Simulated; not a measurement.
# Si on the O site in MgO: how the atoms around it move

Si on the O site in MgO, a crystal with space group Fm3̄m: charge state −1, in a supercell of 54 atoms whose total spin moment was set to 1 μB. The atoms were relaxed with r²SCAN.

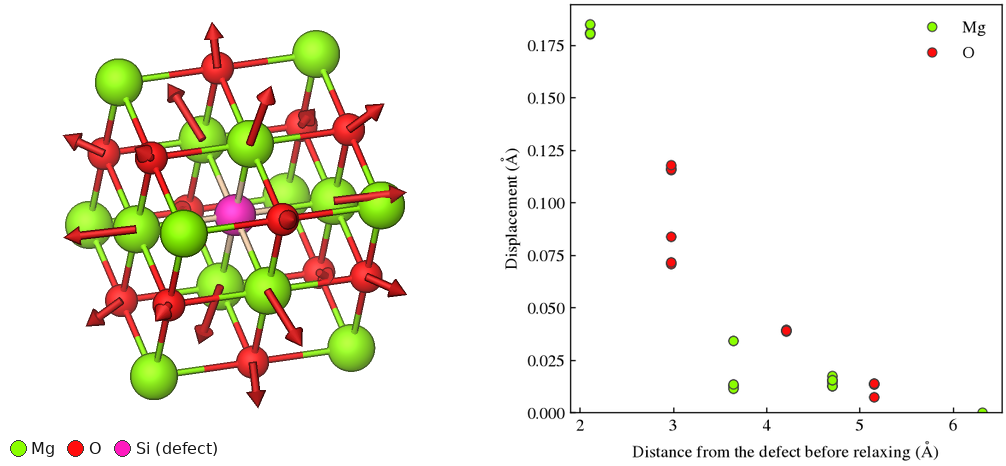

Left: the surroundings of the defect before relaxing, with arrows 8 times as long as the displacements. Right: how far each other atom moves.

The nearest neighbours of the Si atom are six Mg. Their distance from it grows from 2.10 to 2.28 Å on average. The largest displacement of another atom is 0.18 Å; beyond 4.5 Å, half the shortest distance between a defect and its periodic image, no atom moves by more than 0.02 Å.

Run time: 6.3 min on 4 threads of Arm Neoverse V1, shared host (relaxation of atoms, r2SCAN, spin-polarised, Mg27SiO26, 54 atoms, charge -1, k-mesh 1×1×1, cutoff 500 eV).
